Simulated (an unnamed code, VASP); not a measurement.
**Cross-check of MgH2 (MgH2 (010) slab) between VASP and the unnamed code**

One calculation is typed for both programs; each brings its own data sets and cutoff. How far apart do they land? The cell is taken from a series of runs on this material, whose earlier steps may have relaxed or scaled it; both programs get it as it stands.

Main program and level: unnamed code; plane waves, with VASP 6.6.1 beside it; single point at PBE.

## 1. Starting point

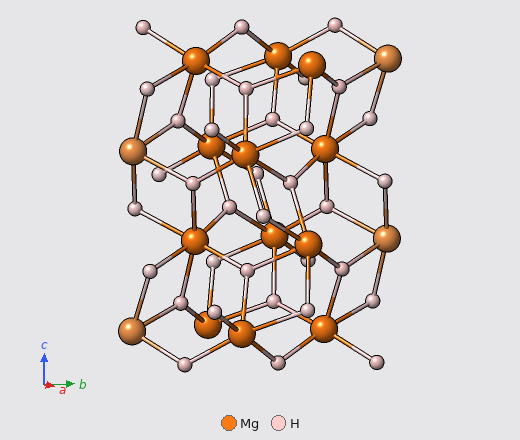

The cell as given, from the side, with the c axis up (magnesium orange, hydrogen pink). Some periodic images of atoms are drawn too.

The cell holds 24 atoms: 8 Mg and 16 H. Cell: a = 4.479 Å, b = 5.393 Å, c = 22.000 Å, α = 90.0°, β = 90.0°, γ = 90.0°. Vacuum lies along c.

## 2. VASP: single point, PBE

A single point gives forces, pressure and levels at one fixed geometry, so differences don't come from the geometry; what else differs is listed under the comparison.

Lines of VASP's logs that name or quote its potential files are left out.

The input, INCAR:

```
SYSTEM = MgH2
PREC = Accurate
ENCUT = 400
EDIFF = 1E-06
NELM = 100
ISMEAR = -1
SIGMA = 0.01
LREAL = Auto
ALGO = Fast
GGA = PE
NBANDS = 40
LORBIT = 11
LWAVE = .FALSE.
LCHARG = .FALSE.
ISIF = 0
```

The input, POSCAR:

```
MgH2
1.0
    4.4790720000      0.0000000000      0.0000000000
    0.0000000000      5.3926220000      0.0000000000
    0.0000000000      0.0000000000     22.0000000000
Mg H
8 16
Direct
    0.5484395991      0.8257237546      0.3317353445
    0.0107492860      0.6628960604      0.4431786709
    0.4918377728      0.1629238545      0.4431829886
    0.9539924586      0.3257125209      0.3317284811
    0.5107799960      0.8377051018      0.5564237672
    0.0485081374      0.6749592865      0.6678645456
    0.4540186326      0.1749798352      0.6678740960
    0.9918401980      0.3376787404      0.5564266486
    0.7317329319      0.8868710117      0.4086306573
    0.2075407835      0.6237660989      0.3631591870
    0.7119309886      0.5579233234      0.2919845398
    0.2739838114      0.8895571404      0.4817908961
    0.7905254240      0.0579134783      0.2919695679
    0.2286370244      0.3896074486      0.4818027942
    0.7707608046      0.3869704706      0.4086218554
    0.2950506532      0.1238794797      0.3631545705
    0.7076382154      0.8768095469      0.6364387443
    0.2317614861      0.6137342932      0.5909826653
    0.7739437675      0.6110230867      0.5178150031
    0.2119491361      0.9427640172      0.7076261422
    0.7286351221      0.1110017991      0.5178033450
    0.2905138320      0.4427254885      0.7076335427
    0.7950947799      0.3766459426      0.6364591315
    0.2707867320      0.1136472450      0.5909855033
```

The input, KPOINTS:

```
Automatic mesh
0
Gamma
8 6 1
0 0 0
```

The projector-augmented-wave data sets are Mg and H (PBE family, release 64).

On the command line:

```console
$ export OMP_NUM_THREADS=5
$ mpirun -np 1 vasp_std
```

Numbers of over 12 decimals in the logs are rounded to 6 here.

Output:

```text
[banner, memory and clock lines left out]
running    1 mpi-ranks, on    1 nodes
 distrk:  each k-point on    1 cores,    1 groups
 distr:  one band on    1 cores,    1 groups
 Offloading initialized ...    1 GPUs detected
 POSCAR found type information on POSCAR MgH
 POSCAR found :  2 types and      24 ions
 LDA part: xc-table for (Slater+PW92), standard interpolation
 POSCAR, INCAR and KPOINTS ok, starting setup
 FFT: planning ... GRIDC
 FFT: planning ... GRID_SOFT
 FFT: planning ... GRID
 WAVECAR not read
 entering main loop
       N       E                     dE             d eps       ncg     rms          rms(c)
DAV:   1     0.401766166489E+02    0.40177E+02   -0.78584E+03  2080   0.458E+02
DAV:   2    -0.639394794149E+02   -0.10412E+03   -0.97033E+02  2776   0.940E+01
DAV:   3    -0.745797364009E+02   -0.10640E+02   -0.10535E+02  2648   0.306E+01
DAV:   4    -0.748055700672E+02   -0.22583E+00   -0.22573E+00  2672   0.487E+00
DAV:   5    -0.748106653168E+02   -0.50952E-02   -0.50952E-02  2872   0.710E-01    0.134E+01
RMM:   6    -0.703446520117E+02    0.44660E+01   -0.21342E+00  2372   0.396E+00    0.702E+00
RMM:   7    -0.687172474303E+02    0.16274E+01   -0.40448E+00  2856   0.586E+00    0.121E+00
RMM:   8    -0.687823596471E+02   -0.65112E-01   -0.19477E-01  2649   0.153E+00    0.788E-01
RMM:   9    -0.687626009504E+02    0.19759E-01   -0.72391E-02  2859   0.840E-01    0.174E-01
RMM:  10    -0.687635331616E+02   -0.93221E-03   -0.93477E-03  2710   0.338E-01    0.705E-02
RMM:  11    -0.687636435052E+02   -0.11034E-03   -0.11358E-03  2782   0.121E-01    0.591E-02
RMM:  12    -0.687642099546E+02   -0.56645E-03   -0.62808E-04  2842   0.738E-02    0.309E-02
RMM:  13    -0.687643153809E+02   -0.10543E-03   -0.19126E-04  2804   0.436E-02    0.178E-02
RMM:  14    -0.687645243386E+02   -0.20896E-03   -0.98454E-05  2980   0.250E-02    0.693E-03
RMM:  15    -0.687646576597E+02   -0.13332E-03   -0.17417E-05  2837   0.123E-02    0.370E-03
RMM:  16    -0.687649880953E+02   -0.33044E-03   -0.24154E-05  2917   0.108E-02    0.182E-03
WARNING in EDDRMM: call to ZHEGV failed, returncode =   6  3     39
RMM:  17    -0.687650339180E+02   -0.45823E-04   -0.39803E-06  2635   0.477E-03    0.989E-04
RMM:  18    -0.687650660148E+02   -0.32097E-04   -0.17998E-06  2668   0.295E-03    0.440E-04
RMM:  19    -0.687650676999E+02   -0.16852E-05   -0.21842E-07  2383   0.148E-03    0.228E-04
RMM:  20    -0.687650686803E+02   -0.98038E-06   -0.64911E-08  2326   0.896E-04
   1 F= -.68765069E+02 E0= -.68765069E+02  d E =-.107131E-10
```

From OUTCAR (step 2):

```text
ion  position               nearest neighbor table
   1  0.548  0.826  0.332-  11 1.84  13 1.87   9 1.91  10 2.00  16 2.09   3 3.06   4 3.25   4 3.25
                             2 3.33   2 3.55
   2  0.011  0.663  0.443-   9 1.90  12 1.90  14 1.96  19 1.97  10 1.98  15 1.99   8 3.05   4 3.06
                             1 3.33   3 3.45   3 3.45   5 3.48   5 3.48   1 3.55   3 3.56   3 3.56
   3  0.492  0.163  0.443-  15 1.90  14 1.90  12 1.96  21 1.97  16 1.98   9 1.99   5 3.05   1 3.06
                             4 3.33   2 3.45   2 3.45   8 3.48   8 3.48   4 3.55   2 3.56   2 3.56
   4  0.954  0.326  0.332-  13 1.84  11 1.87  15 1.91  16 2.00  10 2.09   2 3.06   1 3.25   1 3.25
                             3 3.33   3 3.55
   5  0.511  0.838  0.556-  18 1.90  19 1.90  21 1.96  12 1.97  17 1.98  24 1.99   3 3.05   7 3.06
                             6 3.33   8 3.45   8 3.45   2 3.48   2 3.48   6 3.55   8 3.56   8 3.56
   6  0.049  0.675  0.668-  20 1.84  22 1.87  18 1.91  17 2.00  23 2.09   8 3.06   7 3.25   7 3.25
                             5 3.33   5 3.55
   7  0.454  0.175  0.668-  22 1.84  20 1.87  24 1.91  23 2.00  17 2.09   5 3.06   6 3.25   6 3.25
                             8 3.33   8 3.55
   8  0.992  0.338  0.556-  24 1.90  21 1.90  19 1.96  14 1.97  23 1.98  18 1.99   2 3.05   6 3.06
                             7 3.33   5 3.45   5 3.45   3 3.48   3 3.48   7 3.55   5 3.56   5 3.56
   9  0.732  0.887  0.409-   2 1.90   1 1.91   3 1.99
  10  0.208  0.624  0.363-   2 1.98   1 2.00   4 2.09
  11  0.712  0.558  0.292-   1 1.84   4 1.87
  12  0.274  0.890  0.482-   2 1.90   3 1.96   5 1.97
  13  0.791  0.058  0.292-   4 1.84   1 1.87
  14  0.229  0.390  0.482-   3 1.90   2 1.96   8 1.97
  15  0.771  0.387  0.409-   3 1.90   4 1.91   2 1.99
  16  0.295  0.124  0.363-   3 1.98   4 2.00   1 2.09
  17  0.708  0.877  0.636-   5 1.98   6 2.00   7 2.09
  18  0.232  0.614  0.591-   5 1.90   6 1.91   8 1.99
  19  0.774  0.611  0.518-   5 1.90   8 1.96   2 1.97
  20  0.212  0.943  0.708-   6 1.84   7 1.87
  21  0.729  0.111  0.518-   8 1.90   5 1.96   3 1.97
  22  0.291  0.443  0.708-   7 1.84   6 1.87
  23  0.795  0.377  0.636-   8 1.98   7 2.00   6 2.09
  24  0.271  0.114  0.591-   8 1.90   7 1.91   5 1.99

  LATTYP: Found a simple orthorhombic cell.
 ALAT       =     4.4790720000
 B/A-ratio  =     1.2039596595
 C/A-ratio  =     4.9117317159

 Subroutine GETGRP returns: Found  1 space group operations
 (whereof  1 operations were pure point group operations)

The static configuration has the point symmetry C_1 .

 Found     26 irreducible k-points:

   k-points           NKPTS =     26   k-points in BZ     NKDIM =     26   number of bands    NBANDS=     40

   dimension x,y,z NGX =    30 NGY =   36 NGZ =  144
   dimension x,y,z NGXF=    60 NGYF=   72 NGZF=  288

   ENCUT  =  400.0 eV  29.40 Ry    5.42 a.u.   7.30  8.79 35.88*2*pi/ulx,y,z

   NELECT =      32.0000    total number of electrons

 k-points in reciprocal lattice and weights: Automatic mesh
   0.00000000  0.00000000  0.00000000       0.021
   0.12500000  0.00000000  0.00000000       0.042
   0.25000000  0.00000000  0.00000000       0.042
   0.37500000  0.00000000  0.00000000       0.042
   0.50000000  0.00000000  0.00000000       0.021
   0.00000000  0.16666667  0.00000000       0.042
   0.12500000  0.16666667  0.00000000       0.042
   0.12500000 -0.16666667  0.00000000       0.042
   0.25000000  0.16666667  0.00000000       0.042
[...]
0.37500000  0.50000000  0.00000000       0.042
   0.50000000  0.50000000  0.00000000       0.021

 average (electrostatic) potential at core
       1 -43.0754       2 -43.0941       3 -43.0945       4 -43.0754       5 -43.0939
       6 -43.0747       7 -43.0748       8 -43.0946       9 -37.5278      10 -37.2219
      11 -36.6004      12 -37.4653      13 -36.6004      14 -37.4658      15 -37.5283
      16 -37.2219      17 -37.2212      18 -37.5279      19 -37.4654      20 -36.5997
      21 -37.4658      22 -36.6000      23 -37.2215      24 -37.5280

 E-fermi :  -2.6873

 k-point     1 :       0.0000    0.0000    0.0000
  band No.  band energies     occupation
    ...
     12      -4.0653      2.00000
     13      -4.0160      2.00000
     14      -3.7359      2.00000
     15      -2.9650      2.00000
     16      -2.8934      2.00000
     17       0.6397      0.00000
     18       1.0122      0.00000
     19       1.2505      0.00000
     20       1.2526      0.00000
     21       1.6118      0.00000
    ...

 k-point     2 :       0.1250    0.0000    0.0000
  band No.  band energies     occupation
    ...
     12      -4.2654      2.00000
     13      -4.0355      2.00000
     14      -3.7975      2.00000
     15      -2.9788      2.00000
     16      -2.9302      2.00000
     17       0.8173      0.00000
     18       0.9628      0.00000
     19       1.2542      0.00000
     20       1.3323      0.00000
     21       1.3722      0.00000
    ...

 k-point     3 :       0.2500    0.0000    0.0000
  band No.  band energies     occupation
    ...
     12      -4.6033      2.00000
     13      -4.1282      2.00000
     14      -4.0062      2.00000
     15      -3.0981      2.00000
     16      -3.0920      2.00000
     17       0.6010      0.00000
     18       0.6676      0.00000
     19       0.9502      0.00000
     20       1.0944      0.00000
     21       1.2082      0.00000
    ...

  energy-cutoff  :      400.00
  volume of cell :      531.39
      direct lattice vectors                 reciprocal lattice vectors
     4.479072000  0.000000000  0.000000000     0.223260533  0.000000000  0.000000000
     0.000000000  5.392622000  0.000000000     0.000000000  0.185438549  0.000000000
     0.000000000  0.000000000 22.000000000     0.000000000  0.000000000  0.045454545

 POSITION                                       TOTAL-FORCE (eV/Angst)
 -----------------------------------------------------------------------------------
      2.45650      4.45282      7.29818         0.001594      0.006613      0.014411
      0.04815      3.57475      9.74993        -0.001953     -0.005244      0.001740
      2.20298      0.87859      9.75003         0.001253     -0.005720      0.001356
      4.27300      1.75644      7.29803         0.000782      0.006491      0.016301
      2.28782      4.51743     12.24132        -0.002545      0.005773     -0.000414
      0.21727      3.63980     14.69302         0.000108     -0.006388     -0.013825
      2.03358      0.94360     14.69323         0.000674     -0.008022     -0.015472
      4.44252      1.82097     12.24139         0.001171      0.004924     -0.000429
      3.27748      4.78256      8.98987        -0.002296      0.004417      0.000284
      0.92959      3.36373      7.98950        -0.002940     -0.003060     -0.004293
      3.18879      3.00867      6.42366         0.002556     -0.002112     -0.004069
      1.22719      4.79705     10.59940         0.002852      0.004059      0.000394
      3.54082      0.31231      6.42333        -0.002447     -0.002335     -0.003334
      1.02408      2.10101     10.59966        -0.003290      0.003047     -0.000029
      3.45229      2.08679      8.98968         0.002098      0.002675      0.001119
      1.32155      0.66804      7.98940         0.002155     -0.004473     -0.004198
      3.16956      4.72830     14.00165        -0.004094      0.003507      0.004106
      1.03808      3.30964     13.00162        -0.002174     -0.004684     -0.001583
      3.46655      3.29502     11.39193         0.003709     -0.004285     -0.000815
      0.94934      5.08397     15.56778         0.003289      0.002025      0.003418
      3.26361      0.59859     11.39167        -0.002930     -0.003069     -0.000227
      1.30123      2.38745     15.56794        -0.002563      0.003227      0.003373
      3.56129      2.03111     14.00210         0.002602      0.005540      0.003710
      1.21287      0.61286     13.00168         0.002389     -0.002905     -0.001525
 -----------------------------------------------------------------------------------
    total drift:                                0.001180      0.000163      0.001636

  FREE ENERGIE OF THE ION-ELECTRON SYSTEM (eV)
  ---------------------------------------------------
  free  energy   TOTEN  =       -68.7650686803 eV

  energy  without entropy=      -68.7650686803  energy(sigma->0) =      -68.76506868

 total charge
# of ion       s       p       d       tot
------------------------------------------
    1        0.161   0.141   0.034   0.336
    2        0.153   0.150   0.040   0.343
    3        0.153   0.150   0.040   0.343
    4        0.161   0.141   0.034   0.336
    5        0.153   0.150   0.040   0.343
    6        0.161   0.141   0.034   0.336
    7        0.161   0.141   0.034   0.336
    8        0.153   0.150   0.040   0.343
    9        0.578   0.002   0.000   0.581
   10        0.555   0.002   0.000   0.557
   11        0.560   0.002   0.000   0.562
   12        0.575   0.002   0.000   0.577
   13        0.560   0.002   0.000   0.562
   14        0.575   0.002   0.000   0.577
   15        0.578   0.002   0.000   0.581
   16        0.555   0.002   0.000   0.557
   17        0.555   0.002   0.000   0.557
   18        0.578   0.002   0.000   0.581
   19        0.575   0.002   0.000   0.577
   20        0.560   0.002   0.000   0.562
   21        0.575   0.002   0.000   0.577
   22        0.560   0.002   0.000   0.562
   23        0.555   0.002   0.000   0.557
   24        0.578   0.002   0.000   0.581
--------------------------------------------------
tot         10.333   1.197   0.294  11.824

[... 3 further parts left out ...]
```

(Part 1 of 2 ends here.)

[Lines on the potential files, build, host, timing and source positions are cut from VASP's logs without a mark.]

[Logs are printed without paths, hosts, clocks, repeated set-up lines and the standing remarks that a program may print on its own settings, such as how far it seeks lower states.]

[Hosts, paths, dates, database ids (printed as entryN), source tags and the programs' standing remarks are cut or masked in the printed files.]
